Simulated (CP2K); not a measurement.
## Electronic structure of Si in real space

```
Si
1.0
    -3.11766    1.23573   -3.35363
     3.11766   -1.23573   -3.35363
    -0.97961   -2.47147    0.00000
Si
4
Cartesian
  0.0000 0.0000 -3.3536
  -0.4898 -1.2357 0.0000
  0.8241 -2.4715 -1.6768
  -1.8037 0.0000 -1.6768
```

Space group I4₁/amd; a structure from a database of computed crystals, not necessarily the ambient phase; computed pressure about 3 GPa in this cell.

Theory: CP2K 2026.2, Kohn-Sham DFT of a periodic cell, PBE, GTH-PBE with UZH-TZVP basis.

In a pseudopotential calculation such maps are meaningful between the atoms, not at the nuclei.

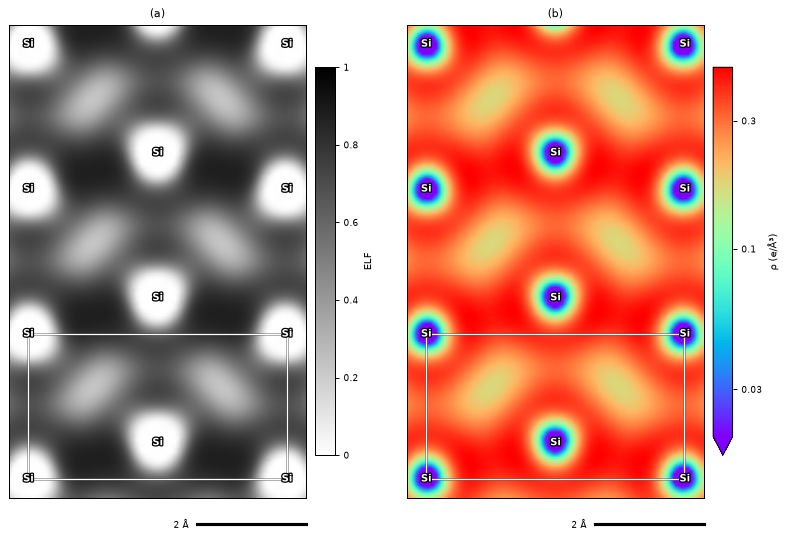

Figure 1. (a) electron localisation function; (b) valence electron density on the (100) plane of the conventional cell.

### Read the bonding off the picture.

- The plane passes through Si nuclei.
- Si–Si (2.46 Å): the density is about 0.44 e/Å³ at the midpoint; the ELF peaks at about 0.90 between the atoms, as expected for a shared electron pair.
- Between the atoms the lowest density in this plane is 0.17 e/Å³.

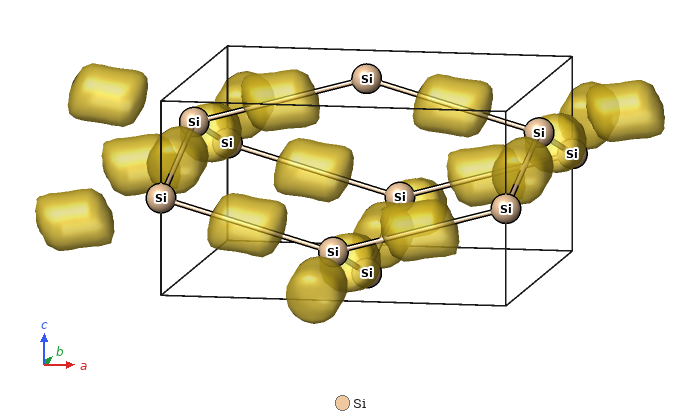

Figure 2. Isosurface of the electron localisation function at 0.8 (yellow), seen slightly off an axis. Only the valence region is drawn (cores and ρ < 0.01 e/Å³ removed). Sticks mark near contacts.

### Where are the electrons localised?

The surface consists of eight regions between bonded Si–Si atoms (shared pairs), counted in one cell of 4 atoms. Any copies at cell faces, edges or corners count once.

The PBE single point behind this (2 atoms in its input) took 63 s of wall time on one thread of Arm Neoverse V2. The command was `OMP_NUM_THREADS=1 cp2k.psmp -i si_scf.inp -o si_scf.out`. The host was shared with other jobs, which can slow a run.
